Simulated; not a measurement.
## Run report: Si, single-point calculation

System: Si (C2/m, 32 atoms in the cell).
Method: DFT PBE, scalar-relativistic, plane waves, PAW, no spin polarisation.

The structure derives from a Materials Project entry. Figures and captions count atoms from 1; the log counts them from 0 in places.

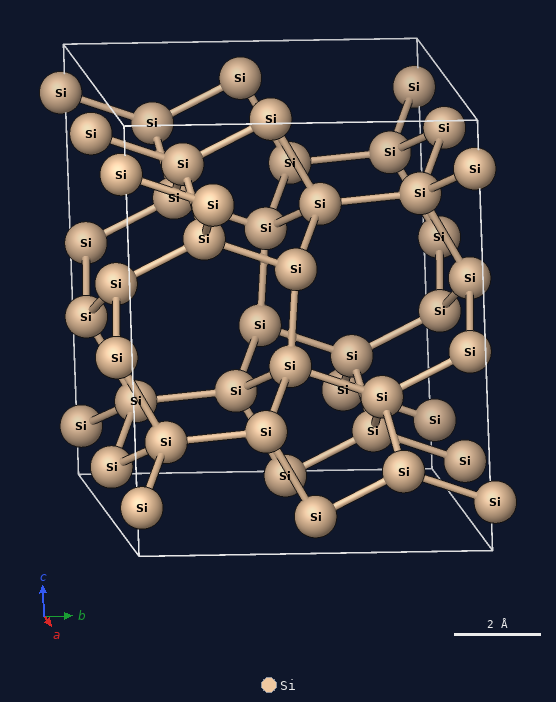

*The structure (ball-and-stick view of the cell of the calculation, seen slightly off an axis). An atom can appear more than once, as a periodic image.*

Near neighbours in the periodic cell (some may lie outside the picture): Si has 4 Si at 2.32 to 2.41 Å.

Summary:

| quantity | value |
| --- | --- |
| outcome | converged |
| space group (tolerance 0.01 Å) | C2/m (12) |
| electrons treated | 128 |
| free energy | −20342.8826 eV |
| Fermi energy | 6.128 eV |
| gap on the k-point mesh | 0.26 eV |
| largest force (length of the vector) | 0.102 eV/Å |
| hardware | 4 threads of Intel Xeon (Granite Rapids), 32 GiB of memory available, shared host |
| wall time | 2.7 s (CPU time 8.7 s) |
| peak memory | 1.7 GiB |

Remarks:

So coarse a mesh can miss the band edges, so the true gap of this method can be much smaller, or zero. The k-point mesh is coarse for a cell of this size, so the results may not be converged.

Input:
```yaml
crystal:
  lattice:
    - [-1.0e-06, -7.691861, 0.0]
    - [6.1674, 1.922965, 6.288814]
    - [-7.661131, 1.922965, 6.288814]
  atoms:
    - { symbol: Si, position: [0.218491, 0.492512, 0.381452] }
    - { symbol: Si, position: [0.468491, 0.992512, 0.881452] }
    - { symbol: Si, position: [0.718491, 0.492512, 0.381452] }
    - { symbol: Si, position: [0.968491, 0.992512, 0.881452] }
    - { symbol: Si, position: [0.031509, 0.007488, 0.118548] }
    - { symbol: Si, position: [0.281509, 0.507488, 0.618548] }
    - { symbol: Si, position: [0.531509, 0.007488, 0.118548] }
    - { symbol: Si, position: [0.781509, 0.507488, 0.618548] }
    - { symbol: Si, position: [0.163349, 0.885698, 0.767698] }
    - { symbol: Si, position: [0.663349, 0.885698, 0.767698] }
    - { symbol: Si, position: [0.413349, 0.385698, 0.267698] }
    - { symbol: Si, position: [0.913349, 0.385698, 0.267698] }
    - { symbol: Si, position: [0.086651, 0.614302, 0.732302] }
    - { symbol: Si, position: [0.586651, 0.614302, 0.732302] }
    - { symbol: Si, position: [0.336651, 0.114302, 0.232302] }
    - { symbol: Si, position: [0.836651, 0.114302, 0.232302] }
    - { symbol: Si, position: [0.014327, 0.241397, 0.815911] }
    - { symbol: Si, position: [0.514327, 0.241397, 0.815911] }
    - { symbol: Si, position: [0.264327, 0.741397, 0.315911] }
    - { symbol: Si, position: [0.764327, 0.741397, 0.315911] }
    - { symbol: Si, position: [0.235673, 0.258603, 0.684089] }
    - { symbol: Si, position: [0.735673, 0.258603, 0.684089] }
    - { symbol: Si, position: [0.485673, 0.758603, 0.184089] }
    - { symbol: Si, position: [0.985673, 0.758603, 0.184089] }
    - { symbol: Si, position: [0.146394, 0.019898, 0.565679] }
    - { symbol: Si, position: [0.646394, 0.019898, 0.565679] }
    - { symbol: Si, position: [0.396394, 0.519898, 0.065679] }
    - { symbol: Si, position: [0.896394, 0.519898, 0.065679] }
    - { symbol: Si, position: [0.103606, 0.480102, 0.934321] }
    - { symbol: Si, position: [0.603606, 0.480102, 0.934321] }
    - { symbol: Si, position: [0.353606, 0.980102, 0.434321] }
    - { symbol: Si, position: [0.853606, 0.980102, 0.434321] }
basis:
  ecutwfc: 420
  fft_grid_basis: typed
kpoints:
  mp_grid: { grid: [2, 2, 1] }
hamiltonian:
  xc: pbe
  pseudopotentials: { kind: paw }
scf:
  occupations: { method: gaussian, width: 0.05 }
output:
  forces: true
  stress: false
  eigenvalues: true
  bader: false
  write_density: true
  volumetric_format: npy
```

Command:
```bash
dft run input.yaml --threads 4 --pin off --max-ram 10240MiB --backend cpu --events-out ev --progress --plain --runs-dir out
```

What the program printed:
```
Engine: dft, x86_64-unknown-linux-gnu
Pseudopotentials: kind: paw
Pseudopotential: Si, paw, valence charge 4, recommended cutoff 420 eV (normal), Si.paw
Functional definition: PBE
  parameter kappa = 0.804
  parameter beta = 0.06672455060314922
  exchange = pbe_x(kappa = kappa, mu = beta*pi^2/3)
  correlation = pbe_c(beta = beta)
Crystal: 32 atoms, lattice volume = 668.923 Å³
Basis set: ecut = 420 eV, 13067 PW (Γ), exchange–correlation on 108×128×144 points (8 copies of the dense FFT grid, shifted against one another)
Bands: 96, of which v1, the nominal top of the filled ones, is band 64 counted from 1 (63 counted from 0)
Symmetry: 8 space group operations
Space group: C2/m (ITA 12), of the structure as read, at distance tolerance 8.7e-5 Å
k-points: 4
Non-local potential: Si, projectors of the file, l = 0: 2, l = 1: 2, l = 2: 2
PAW form: soft (Blöchl's): semilocal exchange-correlation on the pseudo side does not see the compensation charge
PAW one-centre angular grid: Si, 110 points (default); XC on 64 Gauss nodes
Initial density: superposition of atomic densities (neutral atoms: chi_scale 0, normalization atom), corrected by the library's trained network
Initial wavefunctions: pseudopotential atomic-orbital guess
Functional: x = pbe(κ = 0.804, μ = 0.2195149727645171), c = pbe(β = 0.06672455060314922)
SCF iter   1: F=—  HF=-20342.883418 eV  |F-HF|=—  |Δ(HF+E_count)|=         —  Δρ=1.90e-3  dr2=3.81e-2  ethr=1.77e-3  ⟨swp⟩=6.8  Hψ=1948  notcnv=0  defer=22
preconditioner: auto → Resta (q_TF=auto, 2.071 Å⁻¹)  ε∞=5.4  [insulator: Δε(μ)=0.296 eV  Ē_g=7.771 eV  σ=0.050 eV  W_gap=1.00  n_scr=106 (ndim 8)  ℏωp=16.2 eV  f_vac=0.000  D(μ)=0.00/eV (n_scr^D=0)  ε∞_Penn≈5.4]
SCF iter   2: F=—  HF=-20342.882358 eV  |F-HF|=—  |Δ(HF+E_count)|=   1.06e-3  Δρ=1.05e-3  dr2=1.06e-2  ethr=2.98e-5  ⟨swp⟩=3.0  Hψ=684  notcnv=0  defer=35
SCF iter   3: F=—  HF=-20342.882077 eV  |F-HF|=—  |Δ(HF+E_count)|=   2.81e-4  Δρ=1.59e-4  dr2=2.03e-4  ethr=8.32e-6  ⟨swp⟩=2.0  Hψ=495  notcnv=0
automatic band count: iteration 3 solves 74 bands in place of 96: the levels show a gap, and the empty bands left out lie too high to hold charge; the band table lists the bands solved (type scf.n_extra_bands for more)
SCF iter   4: F=—  HF=-20342.882301 eV  |F-HF|=—  |Δ(HF+E_count)|=   2.24e-4  Δρ=4.79e-5  dr2=2.27e-5  ethr=1.59e-7  ⟨swp⟩=2.2  Hψ=535  notcnv=0
SCF iter   5: F=—  HF=-20342.882561 eV  |F-HF|=—  |Δ(HF+E_count)|=   2.60e-4  Δρ=1.13e-5  dr2=1.96e-6  ethr=1.78e-8  ⟨swp⟩=2.0  Hψ=539  notcnv=0
SCF iter   6: F=—  HF=-20342.882565 eV  |F-HF|=—  |Δ(HF+E_count)|=   3.31e-6  Δρ=3.49e-6  dr2=1.86e-7  ethr=1.53e-9  ⟨swp⟩=2.0  Hψ=541  notcnv=0
SCF iter   7: F=-20342.882565 eV  HF=-20342.882565 eV  |F-HF|=3.61e-9  |Δ(HF+E_count)|=   1.77e-7  Δρ=7.72e-7  dr2=8.43e-9  ethr=7.81e-11  ⟨swp⟩=10.5  Hψ=1358  notcnv=0
SCF 1 converged in 7 iterations: F = -20342.882565 eV  dr2 = 8.43e-9
  greatest PAW one-centre occupation: 0.637 electrons in one spin orbital (limit 2), on the Si atom at site 23 (counted from 0), in its partial waves of l = 0
```

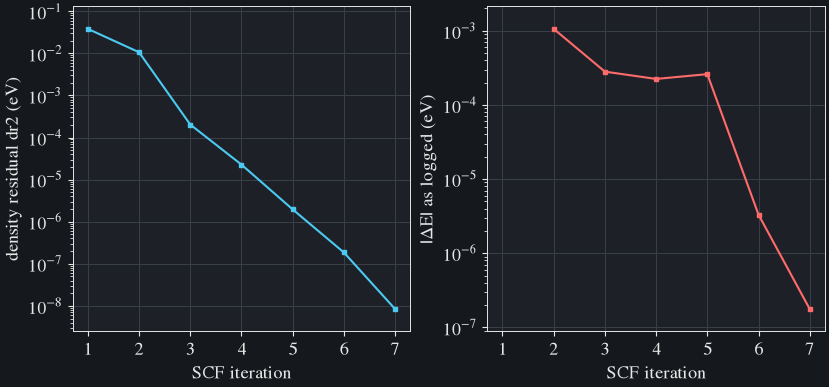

*Convergence of the self-consistent field: density residual dr2 and size of the energy change against the SCF iteration.*

The residual falls at every step.

```
SCF converged after 7 iterations
Free energy (F): -20342.882565 eV
Harris-Foulkes:  -20342.882565 eV  (|F-HF|=3.61e-9)
Internal energy: -20342.882552 eV  (E = F + TS)
E sigma→0 (E₀):  -20342.882558 eV
Entropy (-TS):   -0.000013 eV (-0.000 meV/atom)
Fermi energy:    6.127522 eV
--- Per-component energies (eV) ---
  E_band       = 97.281456
  E_kinetic    = 1291.749980
  E_local      = -1137.719665  (includes V_loc(G=0)·N_el)
  E_nonlocal   = 829.525839
  E_hartree    = 343.658339
  E_xc         = -1764.631142
  E_vxc        = -1493.981611  (∫ρ·V_xc dr)
  E_paw        = -16409.430542  (= ΣΔE_a)
  E_vpaw       = -79.608576  (= ΣTr[D̂ρ^β])
  E_aug_tail   = 0.000195  (compensation charges beyond the density's cutoff)
  E_ewald      = -3496.035556
  E_smearing   = -0.000013  (= −TS)
  E_closure    = 0.000000  (closes the sum)
  Σ components = -20342.882565   (vs F -20342.882565, Δ=0.00e0)
--- Forces (eV/Å), atoms counted from 1 ---
  atom   1  Si    -0.06081520     0.03558333     0.04783417
  atom   2  Si    -0.06081520     0.03558333     0.04783417
  atom   3  Si    -0.06081520     0.03558333     0.04783417
  atom   4  Si    -0.06081520     0.03558333     0.04783417
  atom   5  Si     0.06081520    -0.03558333    -0.04783417
  atom   6  Si     0.06081520    -0.03558333    -0.04783417
  atom   7  Si     0.06081520    -0.03558333    -0.04783417
  atom   8  Si     0.06081520    -0.03558333    -0.04783417
  atom   9  Si     0.02727668    -0.02478834    -0.06286740
  atom  10  Si     0.02727668    -0.02478834    -0.06286740
  atom  11  Si     0.02727668    -0.02478834    -0.06286740
  atom  12  Si     0.02727668    -0.02478834    -0.06286740
  atom  13  Si    -0.02727668     0.02478834     0.06286740
  atom  14  Si    -0.02727668     0.02478834     0.06286740
  atom  15  Si    -0.02727668     0.02478834     0.06286740
  atom  16  Si    -0.02727668     0.02478834     0.06286740
  atom  17  Si     0.01312849     0.03756214    -0.04168145
  atom  18  Si     0.01312849     0.03756214    -0.04168145
  atom  19  Si     0.01312849     0.03756214    -0.04168145
  atom  20  Si     0.01312849     0.03756214    -0.04168145
  atom  21  Si    -0.01312849    -0.03756214     0.04168145
  atom  22  Si    -0.01312849    -0.03756214     0.04168145
  atom  23  Si    -0.01312849    -0.03756214     0.04168145
  atom  24  Si    -0.01312849    -0.03756214     0.04168145
  atom  25  Si    -0.09215423     0.02929399     0.03154372
  atom  26  Si    -0.09215423     0.02929399     0.03154372
  atom  27  Si    -0.09215423     0.02929399     0.03154372
  atom  28  Si    -0.09215423     0.02929399     0.03154372
  atom  29  Si     0.09215423    -0.02929399    -0.03154372
  atom  30  Si     0.09215423    -0.02929399    -0.03154372
  atom  31  Si     0.09215423    -0.02929399    -0.03154372
  atom  32  Si     0.09215423    -0.02929399    -0.03154372
  max |Σ_I F_I| component: 8.33e-17 eV/Å
--- Band table (eV) ---
  k-point 0: bands = ["-6.1892", "-5.3849", "-5.0016", "-4.2490", "-4.0359", "-4.0359", "-3.9496", "-3.7279", "-3.6962", "-3.6879", "-3.6879", "-3.2343", "-3.2343", "-3.1687", "-2.2790", "-2.2790", "-1.7256", "-1.7256", "-1.3139", "-0.7819", "-0.7700", "-0.7700", "-0.6210", "-0.6210", "-0.1089", "-0.1089", "0.2182", "0.5333", "0.7391", "1.3150", "1.4487", "1.6913", "1.6913", "1.8319", "2.3929", "2.4253", "2.4253", "2.4985", "2.4985", "2.5358", "2.9895", "2.9895", "3.0800", "3.1790", "3.2397", "3.2397", "3.4581", "3.4718", "3.4718", "3.6587", "3.7127", "3.8903", "3.8903", "3.9020", "4.3524", "4.3524", "4.4733", "4.8238", "4.8256", "5.0990", "5.2082", "5.2398", "5.6266", "5.9953", "6.2598", "6.5143", "6.7207", "6.7207", "7.2267", "7.3126", "7.4563", "7.4563", "7.4896", "7.6476"]
  k-point 1: bands = ["-5.8231", "-5.8231", "-4.8364", "-4.8364", "-4.0173", "-4.0173", "-4.0107", "-3.9865", "-3.9310", "-3.4904", "-3.3681", "-2.8892", "-2.6722", "-2.6297", "-2.6297", "-2.3357", "-1.8375", "-1.1769", "-0.9975", "-0.9975", "-0.9320", "-0.9080", "-0.6679", "-0.4546", "-0.4546", "-0.3300", "-0.3066", "-0.0433", "0.7443", "0.7443", "1.4346", "1.4346", "1.6225", "2.0254", "2.1358", "2.2704", "2.4070", "2.6089", "2.7634", "2.8210", "3.0701", "3.1318", "3.1318", "3.1889", "3.4870", "3.4870", "3.7793", "3.7845", "4.0229", "4.0795", "4.0915", "4.0915", "4.0936", "4.0936", "4.2343", "4.5383", "4.7195", "4.7195", "4.9592", "4.9592", "4.9704", "4.9704", "5.0538", "5.0538", "6.5716", "6.5716", "6.8084", "6.9712", "7.2496", "7.2496", "7.3551", "7.5113", "7.5317", "7.5758"]
  k-point 2: bands = ["-5.6021", "-5.6021", "-4.9485", "-4.9485", "-4.4964", "-4.4964", "-3.7302", "-3.7302", "-3.5453", "-3.5453", "-3.3788", "-3.3788", "-3.0524", "-3.0524", "-2.5506", "-2.5506", "-1.7534", "-1.7534", "-0.8980", "-0.8980", "-0.8782", "-0.8782", "0.1181", "0.1181", "0.7245", "0.7245", "1.0188", "1.0188", "1.2433", "1.2433", "1.3851", "1.3851", "1.8897", "1.8897", "1.9985", "1.9985", "2.0480", "2.0480", "2.4591", "2.4591", "2.6727", "2.6727", "2.8228", "2.8228", "3.0853", "3.0853", "3.1669", "3.1669", "3.1846", "3.1846", "3.4021", "3.4021", "3.5985", "3.5985", "3.9881", "3.9881", "4.0969", "4.0969", "4.4181", "4.4181", "4.5219", "4.5219", "5.1925", "5.1925", "7.2002", "7.2002", "7.8125", "7.8125", "7.9064", "7.9064", "8.1466", "8.1466", "8.1700", "8.1700"]
  k-point 3: bands = ["-5.4365", "-5.4365", "-5.0659", "-5.0659", "-4.5304", "-4.5304", "-4.2432", "-4.2432", "-3.6633", "-3.6633", "-3.2609", "-3.2609", "-2.4958", "-2.4958", "-1.9572", "-1.9572", "-1.6950", "-1.6950", "-0.9910", "-0.9910", "-0.9284", "-0.9284", "-0.5485", "-0.5485", "0.7543", "0.7543", "0.8376", "0.8376", "1.0121", "1.0121", "1.2333", "1.2333", "1.5117", "1.5117", "1.8973", "1.8973", "2.2826", "2.2826", "2.4334", "2.4334", "2.5359", "2.5359", "2.7351", "2.7351", "2.8982", "2.8982", "3.4225", "3.4225", "3.8356", "3.8356", "3.8945", "3.8945", "3.9428", "3.9428", "4.0051", "4.0051", "4.3970", "4.3970", "4.5459", "4.5459", "4.6994", "4.6994", "4.8482", "4.8482", "7.3046", "7.3046", "7.5654", "7.5654", "7.8560", "7.8560", "7.9590", "7.9590", "8.3022", "8.3022"]
```

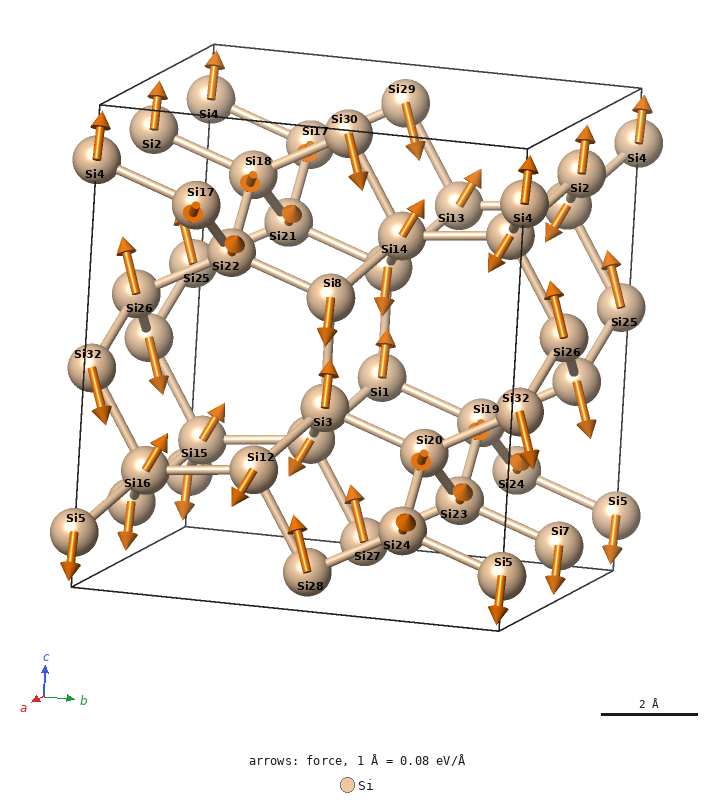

*Forces on the atoms as orange arrows (ball-and-stick view of the cell of the calculation, seen slightly off an axis; atoms are numbered from 1 in the order of the input).*

The largest act on Si25, Si26, Si27, Si28, Si29, Si30 and 2 more (0.10 eV/Å); Si1, Si2, Si3, Si4, Si5, Si6 and 2 more (0.09 eV/Å); Si9, Si10, Si11, Si12, Si13, Si14 and 2 more (0.07 eV/Å); Si17, Si18, Si19, Si20, Si21, Si22 and 2 more (0.06 eV/Å). 

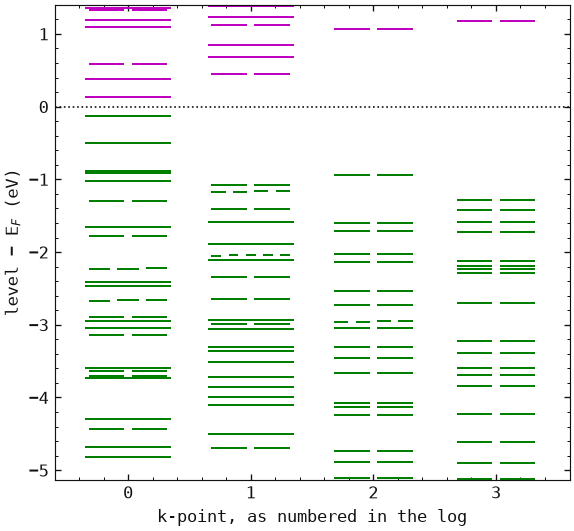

*Kohn–Sham levels near the Fermi level (dotted) at the few k-points that the log prints; levels within 0.02 eV of each other stand side by side.*

Among these points the highest filled and lowest empty levels are 0.26 eV apart, which is the gap on the mesh.
